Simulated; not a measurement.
A periodic structure is given below.

```yaml
crystal:
  lattice:
    - [4.76325, 0.00000, 0.00000]
    - [0.00000, 4.76325, 0.00000]
    - [0.00000, 0.00000, 4.76325]
  atoms:
    - { symbol: Cs, position: [0.00000, 0.00000, 0.00000] }
    - { symbol: Sr, position: [0.50000, 0.50000, 0.50000] }
    - { symbol: F, position: [0.00000, 0.50000, 0.50000] }
    - { symbol: F, position: [0.50000, 0.00000, 0.50000] }
    - { symbol: F, position: [0.50000, 0.50000, 0.00000] }
```

Interpret the file: composition, symmetry and coordination.

Answer. Composition: CsSrF3. The symmetry is that of Pm-3m (No. 221), on a primitive cubic lattice. This arrangement goes by the name cubic perovskite. It has 5 atoms to the cell (1 Cs, 1 Sr, 3 F). Each Cs has twelve F in a cuboctahedral arrangement at 3.37 Å. The Sr atoms are each bonded to six F in an octahedral arrangement at 2.38 Å. The F atoms are each bonded to four Cs and two Sr in a distorted octahedral arrangement (3.37 Å to Cs, 2.38 Å to Sr). The bonds build a three-dimensional framework.

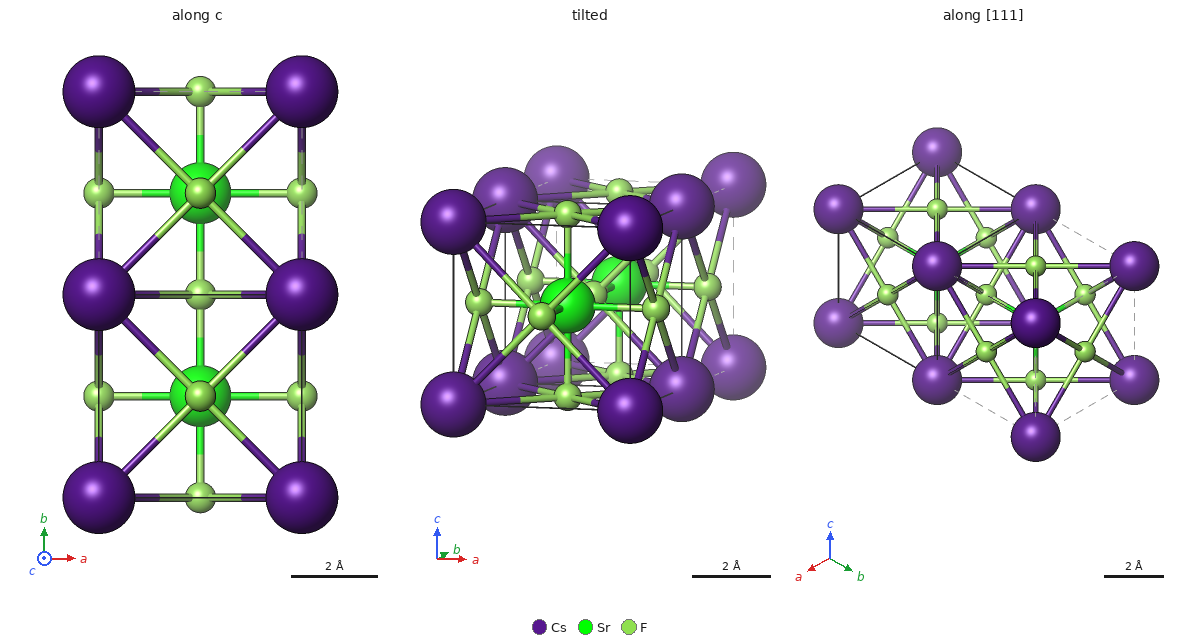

We look at a ball-and-stick model of the crystal along the c axis, slightly off an axis and along [111]. Shown are 1×2×1 repeats of the conventional unit cell, one of them outlined in solid lines.

The cell started as a structure listed in the Materials Project. Earlier steps of the study may have refined or changed the cell and positions. An electronic-structure calculation with the program was run on it.

Cost: a run of the LDA single point behind this (5 atoms in its input) took 3.6 s of wall time on one thread of Arm Neoverse N1, with a peak memory of 0.32 GiB. The command was `dft run input.yaml --threads 1 --pin off --max-ram 2560MiB --backend cpu --events-out ev --progress --plain --runs-dir out`. The host was shared, so the time is rough. The program was a development build.
